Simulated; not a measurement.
# MgF2 (P4_2/mnm): V_F-V_Mg, q = +1, part 2 of 2

Wanted: the geometry of V_F-V_Mg at charge +1 in MgF2 (P4_2/mnm), and the states that it brings. We take a cell of 72 host atoms with 1 F and 1 Mg taken out.

Plane-wave PAW DFT, PBEsol; relaxation and single points of a defect supercell at fixed charge in a uniform background.

So far: Starting point; Relaxation, PBEsol.

## 2. Relaxation, PBEsol (continued)

Level of this step: plane-wave PAW DFT, PBEsol; relaxation of all atoms of a defect supercell at fixed charge in a uniform background; PAW set soft_1.

Relaxation path:

| step | energy less that of the first step (eV) | largest force component (eV/Å) |
| --- | --- | --- |
| 1 | 0.0000 | 1.8036 |
| 2 | -0.7704 | 0.8336 |
| 3 | -1.3666 | 0.1526 |
| 4 | -1.3813 | 0.0359 |
| 5 | -1.3831 | 0.0088 |

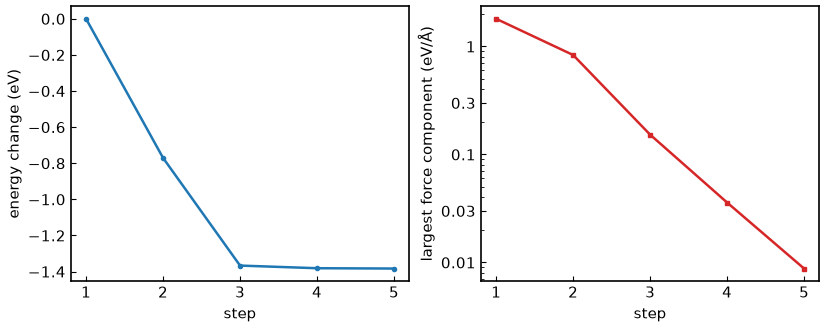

Energy and largest force along the relaxation.

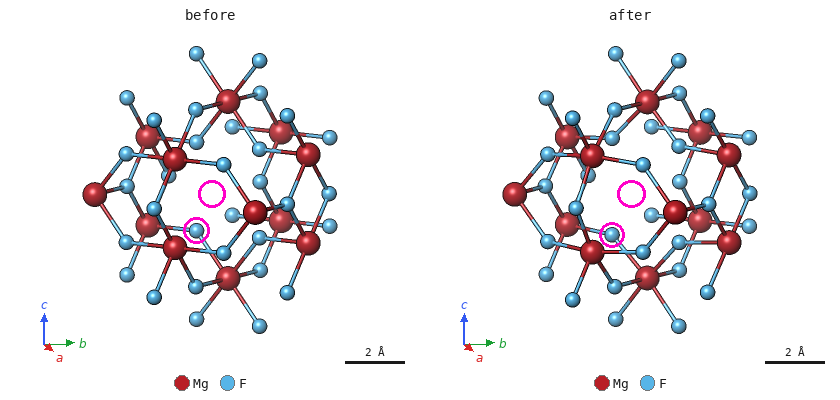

Before and after: the atoms that start within 5 Å of the centre. F27, which moves most, is ringed if it is among them. A ring with no atom in it marks the empty centre.

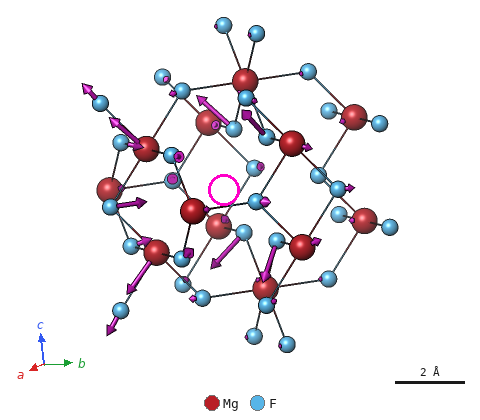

Displacements in the relaxation from the typed sites near the centre, exaggerated, the mean shift taken out; the longest in the cell stands for 0.20 Å. A ring marks the centre wherever it is empty.

The atoms that moved most (Å, from the sites as typed, ahead of the random displacement, the mean shift of all atoms taken out):

| atom | dx | dy | dz | length |
| --- | --- | --- | --- | --- |
| F27 | 0.030 | -0.144 | -0.134 | 0.199 |
| F26 | 0.138 | -0.016 | -0.142 | 0.199 |
| F31 | 0.144 | -0.030 | 0.133 | 0.199 |
| F33 | 0.017 | -0.137 | 0.141 | 0.197 |
| Mg60 | 0.092 | -0.092 | -0.134 | 0.187 |
| Mg66 | 0.092 | -0.093 | 0.134 | 0.187 |
| F46 | -0.104 | 0.105 | 0.000 | 0.148 |
| F40 | 0.043 | -0.042 | -0.080 | 0.100 |

The largest force component ends at 0.0088 eV/Å, within the tolerance of 0.02 eV/Å. The energy fell by 1.38 eV, counted from the randomly displaced start.

The atoms nearest to the centre after the run:

| atom | distance (Å) |
| --- | --- |
| F31 | 2.325 |
| F27 | 2.329 |
| F26 | 2.339 |
| F33 | 2.341 |
| Mg66 | 2.934 |
| Mg60 | 2.934 |
| F28 | 2.989 |
| Mg19 | 3.203 |
| Mg29 | 3.203 |
| F32 | 3.228 |
| F22 | 3.229 |

## 3. Levels and charges at this geometry

The relaxed structure is kept and the sampling changed to a 2×2×2 shifted mesh. This run also reports how far each state near the gap is spread, and the spin density at the nuclei.

The sampling is now a 2×2×2 shifted mesh.

Input file qp1_M2.point/input.yaml:

```yaml
crystal:
  checkpoint: "../qp1_M2.relax_smeared.run"
  host: checkpoint
total_charge: 1
basis:
  ecutwfc: 420
  xc_grid: 2
hamiltonian:
  xc: pbesol
  pseudopotentials: { kind: paw, paw: { folder: soft_1 }, xc_functional: pbe }
kpoints:
  mp_grid: { grid: [2, 2, 2], shift: [0.5, 0.5, 0.5] }
magnetization:
  spin_polarized: true
  initial_magnetization: 2
  spin_locking: { lock_magnetization: hard }
scf:
  occupations: { method: fermi_dirac, width: 0.01 }
  max_iter: 100
output:
  forces: true
  eigenvalues: true
  charged_corrections:
    epsilon: [2.03, 2.03, 2.06]
    static_epsilon: [5.73, 5.73, 4.84]
    defect_position: [0.325866, 0.674134, 0.5]
  eigenstates: { localisation: true }
  populations: true
  efg: {}
checkpoint:
  read: "../qp1_M2.relax_smeared.run"
  write: "../qp1_M2.point.run"
  compress: false
  write_wavefunctions: false
  write_every: 100000
```

Run with:

```console
dft run input.yaml --threads 8 --pin off --max-ram 15073MiB --backend cpu --events-out ev --progress --plain --runs-dir out
```

Numbers of over 12 decimals in the logs are rounded to 6 here.

The log of the run:

```text
[...]
crystal.checkpoint: the structure is that of <dir>, a `relax` run, at its step 5: its result, under pbesol at a charge of 1 e; 70 atoms read, 0 with a starting moment; crystal.structure_sha256 for this input is
[...]
Crystal: 70 atoms, lattice volume = 791.292 Å³
Basis set: ecut = 420 eV, 15483 PW (Γ), exchange–correlation on 128×128×128 points (8 copies of the dense FFT grid, shifted against one another)
Bands: 350, of which v1, the nominal top of the filled ones, is band 279 counted from 1 (278 counted from 0)
Symmetry: 1 space group operations
[...]
k-points: 4 of 8 (time reversal used)
[...]
Stability of the state it starts from, as read at its close in the collinear treatment: not read negative (Ritz values of 1 − χ₀K, real part plus size of imaginary part, from 1.0 to 1.1, by its mixing steps under no symmetry); [...]
Starting moments: Σ|m| = 2 μB on 70 of 70 sites; this step starts from the density that it was given
[...]
iter 1 solved again at ethr=4.42e-7 eV; its pass at ethr=3.10e-3 eV (dr2=2.47e-3 eV) is discarded
[...]
SCF iter  18: F=-81709.569942 eV  HF=-81709.569942 eV  |F-HF|=3.57e-9  |Δ(HF+E_count)|=   2.68e-9  Δρ=8.50e-7 (↑2.83e-7 ↓8.50e-7)  dr2=6.78e-9  dr2_m=1.14e-9  M=2.000 μB ∫|m|=2.129 μB  ethr=7.90e-12  ⟨swp⟩=2.0  Hψ=4744  notcnv=0
SCF 1 converged in 18 iterations: F = -81709.569942 eV  dr2 = 6.78e-9
[...]
SCF converged after 18 iterations
[...]
Magnetization: 2.0000 μB (280.0000 up, 278.0000 down)
Absolute magnetization: 2.1295 μB (∫|ρ↑−ρ↓|, with the PAW one-centre terms)
[...]
Per-site moments (μB) at R_I (Å): [(-0.000172344, 0.816075), (-0.000173048, 0.824298), (0.00973255, 0.818780), [... 67 left out ...]
Free energy (F): -81709.569942 eV
[...]
Internal energy: -81709.564101 eV  (E = F + TS)
E sigma→0 (E₀):  -81709.567021 eV
Entropy (-TS):   -0.005842 eV (-0.083 meV/atom)
Fermi energy:    1.746179 (↑ 5.359167, ↓ 1.746174) eV
[...]
--- Forces (eV/Å), atoms counted from 1 ---
  atom   1  Mg     0.00993482    -0.00566978     0.00824669
  atom   2  Mg    -0.00264442     0.00212163     0.00241622
  [... 16 atoms left out ...]
  atom  19  Mg     0.00577424    -0.00601578    -0.00012990
  [... 6 atoms left out ...]
  atom  26  F      0.00200839    -0.01655240     0.00764254
  atom  27  F     -0.00202027     0.00059236    -0.00467016
  atom  28  F     -0.00538222     0.00316374    -0.00158075
  atom  29  Mg     0.00816560    -0.00513714    -0.00201900
  [... 1 atom left out ...]
  atom  31  F     -0.00186675     0.00368065     0.00748104
  atom  32  F     -0.00291440    -0.00247732     0.00481784
  atom  33  F      0.01571411    -0.00436032    -0.00693973
  [... 26 atoms left out ...]
  atom  60  Mg    -0.00341484    -0.00092489    -0.00283349
  [... 5 atoms left out ...]
  atom  66  Mg     0.00274635     0.00704979     0.00599986
  [... 4 atoms left out ...]
  max |Σ_I F_I| component: 2.44e-5 eV/Å
--- PAW observables at the nuclei: V_zz in 10²¹ V/m², potentials from the cell's mean, atoms counted from 1 ---
  [... 36 lines on atoms farther from the defect left out ...]
  atom  19  Mg V_zz =    -0.447765   η = 0.5800   by run symmetry: allowed
            electrostatic potential = -1100.099893 V   contact ρ = 7790.536880 e/Å³   contact ρ_s (e/Å³): all electrons -0.047315, valence -0.046416
  [... 12 lines on atoms farther from the defect left out ...]
  atom  26  F  V_zz =    +9.698571   η = 0.6584   by run symmetry: allowed
[...]
atom  27  F  V_zz =    +9.742755   η = 0.6504   by run symmetry: allowed
[...]
atom  28  F  V_zz =    +9.584026   η = 0.2901   by run symmetry: allowed
[...]
atom  29  Mg V_zz =    -0.451542   η = 0.5738   by run symmetry: allowed
[...]
atom  31  F  V_zz =    +9.770399   η = 0.6479   by run symmetry: allowed
[...]
atom  32  F  V_zz =    -3.703624   η = 0.5802   by run symmetry: allowed
[...]
atom  33  F  V_zz =    +9.656704   η = 0.6594   by run symmetry: allowed
[...]
atom  60  Mg V_zz =    +2.069078   η = 0.0258   by run symmetry: allowed
[...]
atom  66  Mg V_zz =    +2.070795   η = 0.0274   by run symmetry: allowed
[...]
F Makov-Payne    = n/a  (the rows are of the electrons' constant alone; dft place-levels tells what screens the charge)
[...]
--- Band table (eV; the first three rows and the last of 8) ---
[...]
[... further k-points left out ...]
--- Löwdin populations: 70 sites ---
  site symbol       q [e]    m [muB]
     0     Mg      8.3419    -0.0006
     1     Mg      8.3412    -0.0004
  [... 16 atoms left out ...]
    18     Mg      8.3356    -0.0022
  [... 6 atoms left out ...]
    25      F      7.5862     0.2615
    26      F      7.5862     0.2613
    27      F      7.5725     0.2684
    28     Mg      8.3356    -0.0022
  [... 1 atom left out ...]
    30      F      7.5857     0.2619
    31      F      7.7520     0.0303
    32      F      7.5868     0.2608
  [... 26 atoms left out ...]
    59     Mg      8.3236    -0.0004
  [... 5 atoms left out ...]
    65     Mg      8.3236    -0.0004
  [... 4 atoms left out ...]
  spilling = 0.004101 (of n_electrons = 558.000000)
```

Run time: 2.4 min. Hardware: 8 threads of Arm Neoverse V2, shared host; peak memory 8.8 GiB; 17 min of CPU time.

Reading the cycles: dr2 is the Hartree energy of the density residual (eV), the measure of convergence; HF is the Harris–Foulkes estimate of the energy, which meets the free energy F at convergence.

Under PBEsol at a 2×2×2 shifted mesh the largest force component on this structure is 0.02 eV/Å.

States next to the filling edge at the first k-point, on the run's own zero (eigenstates.tsv). The participation number counts the atoms that a state is spread over, of 70; bands count from 0.

| spin | band | energy (eV) | occupation | participation | largest share on | share |
| --- | --- | --- | --- | --- | --- | --- |
| down | 272 | 1.563 | 1.00 | 21.3 | F27 | 0.10 |
| down | 273 | 1.587 | 1.00 | 10.2 | F28 | 0.26 |
| down | 274 | 1.591 | 1.00 | 15.0 | F26 | 0.14 |
| down | 275 | 1.625 | 1.00 | 12.4 | F27 | 0.15 |
| down | 276 | 1.658 | 1.00 | 15.9 | F31 | 0.12 |
| down | 277 | 1.730 | 0.84 | 12.7 | F28 | 0.14 |
| down | 278 | 1.766 | 0.12 | 8.5 | F31 | 0.18 |
| down | 279 | 1.838 | 0.00 | 10.8 | F28 | 0.23 |
| down | 280 | 9.078 | 0.00 | 31.0 | Mg60 | 0.09 |
| down | 281 | 9.984 | 0.00 | 37.8 | Mg60 | 0.08 |
| down | 282 | 10.610 | 0.00 | 56.3 | F44 | 0.03 |
| up | 274 | 1.401 | 1.00 | 25.9 | F50 | 0.07 |
| up | 275 | 1.426 | 1.00 | 27.1 | F68 | 0.07 |
| up | 276 | 1.438 | 1.00 | 25.7 | F12 | 0.09 |
| up | 277 | 1.466 | 1.00 | 27.3 | F56 | 0.08 |
| up | 278 | 1.517 | 1.00 | 22.9 | F68 | 0.10 |
| up | 279 | 1.648 | 1.00 | 39.7 | F38 | 0.04 |
| up | 280 | 9.067 | 0.00 | 31.2 | Mg60 | 0.09 |
| up | 281 | 9.971 | 0.00 | 37.8 | Mg60 | 0.08 |
| up | 282 | 10.594 | 0.00 | 56.3 | F44 | 0.03 |
| up | 283 | 10.650 | 0.00 | 57.3 | F16 | 0.03 |
| up | 284 | 11.171 | 0.00 | 48.3 | F6 | 0.03 |

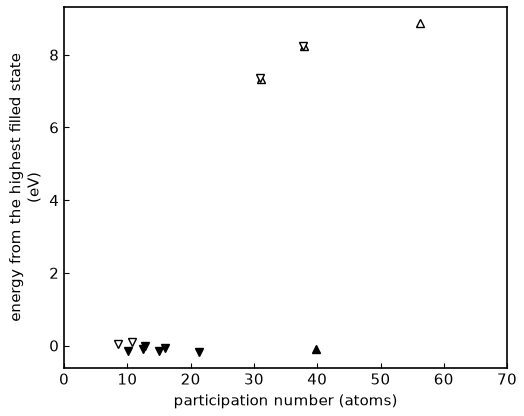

States next to the filling edge at the first k-point: energy against spread. Filled marks are occupied, open marks empty; triangles up and down are the spins.

Valence electrons by atom (Löwdin), nearest atoms first, with the excess over far atoms of the same element, which can also hold differences between inequivalent host sites (the log counts sites from 0):

| atom | distance from the centre (Å) | electrons | excess |
| --- | --- | --- | --- |
| F31 | 2.32 | 7.586 | -0.181 |
| F27 | 2.33 | 7.586 | -0.180 |
| F26 | 2.34 | 7.586 | -0.180 |
| F33 | 2.34 | 7.587 | -0.179 |
| Mg66 | 2.93 | 8.324 | -0.018 |
| Mg60 | 2.93 | 8.324 | -0.018 |
| F28 | 2.99 | 7.573 | -0.194 |
| Mg19 | 3.20 | 8.336 | -0.006 |

The largest moments in the atoms' spheres: F28 0.24, F31 0.24, F26 0.24, F27 0.24, F33 0.24, F58 0.07 μB.

Isotropic hyperfine couplings from the contact spin densities (Fermi contact term with core polarisation, no dipolar part), the largest:

| atom | isotope | distance from the centre (Å) | contact spin density (e/Å³) | A (MHz) |
| --- | --- | --- | --- | --- |
| F33 | 19F | 2.34 | 0.0565 | 17.6 |
| F26 | 19F | 2.34 | 0.0564 | 17.6 |
| F31 | 19F | 2.32 | 0.0560 | 17.4 |
| F27 | 19F | 2.33 | 0.0559 | 17.4 |
| F28 | 19F | 2.99 | 0.0433 | 13.5 |
| F58 | 19F | 4.50 | 0.0244 | 7.6 |
| F18 | 19F | 4.51 | 0.0240 | 7.5 |
| F70 | 19F | 4.50 | 0.0237 | 7.4 |
| F6 | 19F | 4.51 | 0.0237 | 7.4 |
| F39 | 19F | 7.05 | 0.00482 | 1.5 |

From the caveats of place-levels on the PBEsol run of this state at a 2×2×2 shifted mesh, each cut to its opening words:

- charge +1 (2 μB): it parts from the run at its places by a charge that spreads by about 3.7 Å along one vector (1.6 Å or more is wide), by its potential at epsilon [2.03, 2.03, [...]
- charge +1 (2 μB): a band-filling correction moves a carrier to the host's band edge, which changes its energy by -0.066 eV
- charge +1 (2 μB): its displacements don't fall off away from the defect: farther atoms stand 0.038 Å off the host's places

## 4. Results

```json
{
  "charge": "+1",
  "total moment": "2.00 μB, locked in the input",
  "energy gained in the first finished relaxation of this state as set up": "1.38 eV, from the randomly displaced start",
  "largest displacement from the ideal sites": "0.20 Å",
  "atoms nearest to the centre": "F 2.32, F 2.33, F 2.34, F 2.34, Mg 2.93, Mg 2.93, F 2.99 Å",
  "states at the filling edge": "filled in part",
  "largest moment in an atom's sphere": "0.24 μB on F28; 4 others come within a tenth of that"
}
```

At charge +1 the cell relaxes by 1.38 eV from its start (a figure that depends in part on that start) in its first finished relaxation; after the last one (PBEsol) atoms stand up to 0.20 Å from the ideal sites. place-levels (PBEsol) holds charge +1 at 2 μB (lowest) and 0 μB (0.10 eV over the lowest), and puts (+1/0) at 0.00 eV (with band filling) above the valence top, with a gap of 6.89 eV. The energy fell by 1.383 eV from the randomly displaced start; against the sites as typed, F27 ends farthest off, by 0.20 Å, once the mean shift is taken out. Against a neutral run at the same places, place-levels reads the difference in charge as wide (3.71 Å where it is widest against the cell, wide from 1.59 Å); the carrier so read can be that of either run. Under PBEsol at a 2×2×2 shifted mesh, some levels at the filling edge are filled in part, under a smearing of 0.01 eV. Under PBEsol at a 2×2×2 shifted mesh, the place-levels run that reads this state adds a band-filling term of -0.07 eV, which it does where it finds carriers beyond a band edge of the host. Under PBEsol the spin or a carrier reads as spread out; as far as it is, those hyperfine couplings shrink as the cell grows and aren't those of a centre alone. Fixed occupations did not converge here, and a width of 0.01 eV did. Keep in mind: PBEsol makes the gap too small and tends to spread out bound carriers.

[Logs are printed without paths, hosts, clocks, repeated set-up lines and the standing remarks that a program may print on its own settings, such as how far it seeks lower states.]

[Hosts, paths, dates, database ids (printed as entryN), source tags and the programs' standing remarks are cut or masked in the printed files.]

[A defect's name tells the site on which it was built; relaxed atoms can leave that site.]

[For some hosts the program warned that the k-mesh of the response run may be too coarse for force constants and the static dielectric constant; such warnings are not shown here.]
